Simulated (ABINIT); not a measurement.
# YB₂ seen along its three axes

YB₂ in the hexagonal space group P6/mmm, a = 3.245 Å and c = 3.802 Å. The picture shows the structure after relaxing cell and atoms with LDA in ABINIT.

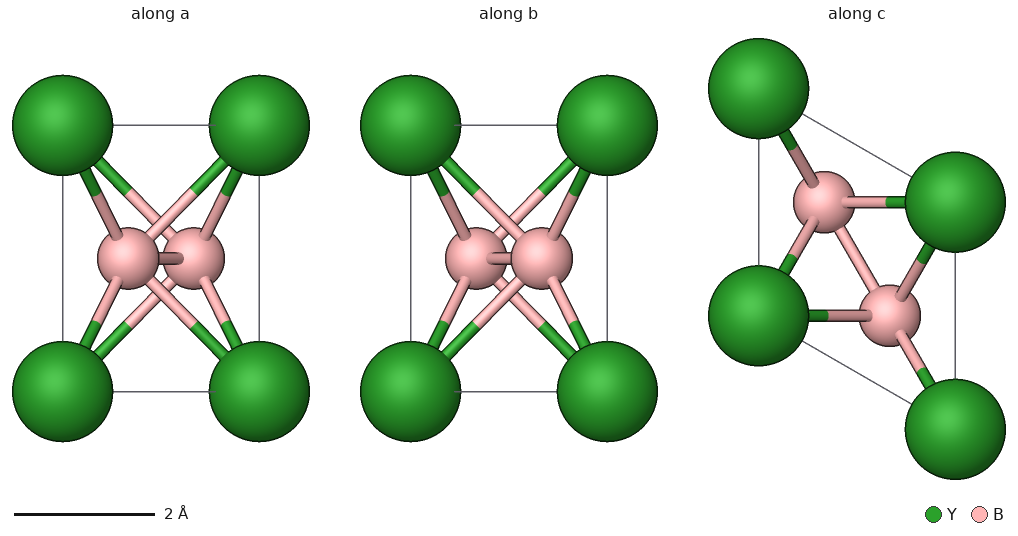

Down c the outline of the cell is a rhombus with angles of 60° and 120°, 3.25 Å on a side. The other two views show the cell's height c = 3.80 Å.

Atoms that lie behind one another merge in such a view: the 10 balls drawn show at 6 places down a, 6 places down b and 6 places down c.

Run time: 46 s on 4 MPI ranks of Intel Xeon Platinum 8488C (Sapphire Rapids), shared host (ABINIT, relax cell and atoms, LDA, YB2, 3 atoms, k-mesh 9×9×8, cutoff 544.2 eV).
